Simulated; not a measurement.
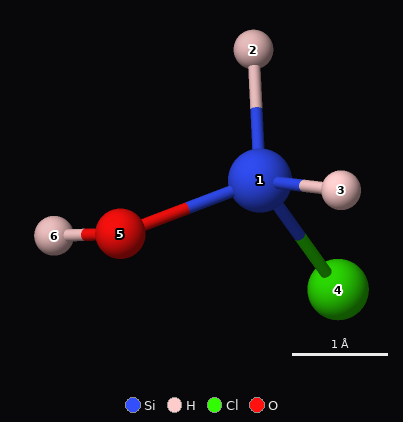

The structure as given in the input (ball-and-stick view, seen at a tilt; atoms are numbered from 1 in the order of the input).

SiH3ClO: single-point calculation

- system: SiH3ClO
- method: RKS PBE0-D4/def2-TZVPP

The geometry comes from this level: PBE0-D4/def2-TZVP.

**The program's output**
```
Functional definition: PBE0
  name "PBE0"
  cite "Adamo & Barone, J. Chem. Phys. 110, 6158 (1999) doi:10.1063/1.478522"
  cite "Perdew, Burke & Ernzerhof, Phys. Rev. Lett. 77, 3865 (1996) doi:10.1103/PhysRevLett.77.3865"
  parent pbe
  parameter a = 0.25
  parameter kappa = 0.804
  parameter beta = 0.06672455060314922
  exchange = (1 - a)*pbe_x(kappa = kappa, mu = beta*pi^2/3) + a*exact_x
  correlation = pbe_c(beta = beta)
944 factors; their error is unknown
mean field evaluation 1: about -22486.6227 eV, gradient 5.1e1 eV
mean field evaluation 2: about -22478.6364 eV, gradient 8.3e1 eV
mean field evaluation 4: about -22490.6964 eV, gradient 2.1e0 eV
mean field evaluation 8: about -22490.7019 eV, gradient 6.1e-2 eV
mean field -22490.75502620 eV, -826.5200024316 hartree, gradient 7.0e-5 eV, S^2 0.000000; 0 other end points of the search recorded, 0 dependent functions left out
reference -22490.75505267 eV, -826.5200034045 hartree; 21, 21 occupied and 136, 136 virtual orbitals, 944 factors
Total energy: -22490.84461812 eV, -826.5232948740 hartree
```

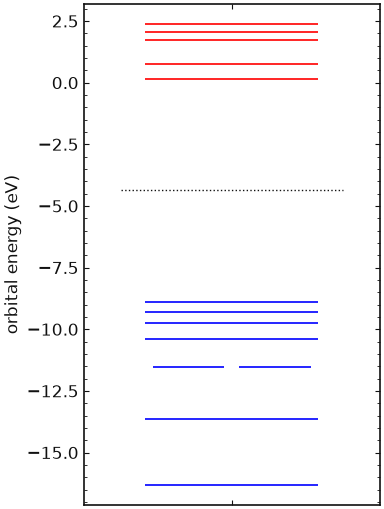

Orbital energies near the frontier; the dotted line parts filled from empty levels, and levels within 0.02 eV of each other stand side by side. Highest filled −8.88 eV, lowest empty 0.17 eV, 9.05 eV apart.

This output came from the following input.

**Input**
```yaml
crystal:
  periodic: [false, false, false]
  atoms:
    - {symbol: Si, position_ang: [-0.448682, 0.713783, -0.655945]}
    - {symbol: H, position_ang: [-0.245049, -0.517480, -1.453231]}
    - {symbol: H, position_ang: [-1.491359, 0.559116, 0.374556]}
    - {symbol: Cl, position_ang: [-1.052578, 2.156378, -1.989433]}
    - {symbol: O, position_ang: [0.907542, 1.164420, 0.133370]}
    - {symbol: H, position_ang: [1.703451, 1.324371, -0.376149]}
basis:
  gaussian: {orbitals: def2-TZVPP}
hamiltonian: {xc: pbe0, dispersion: d4}
output: {orbitals: {seedname: orbitals}}
```

Command:
```bash
dft run in.yaml --threads 4 --pin off --events-out ev --progress --plain --max-ram 9574MiB
```

**Key numbers**

| quantity | value |
| --- | --- |
| outcome | converged |
| total energy | −22490.8446 eV |
| mean-field energy | −22490.7551 eV |
| dispersion energy | −0.0896 eV |
| SCF solution under orbital rotations | stable |
| HOMO | −8.88 eV |
| LUMO | 0.17 eV |
| hardware | 4 threads of AMD EPYC, 31 GiB of memory available, shared host |
| peak memory | 0.52 GiB |

The PBE0-D4/def2-TZVPP run behind this (6 atoms in its input) took 0.4 s of wall time on 4 threads of AMD EPYC 9R45. The machine was shared, so the time is rough. The program was a development build.
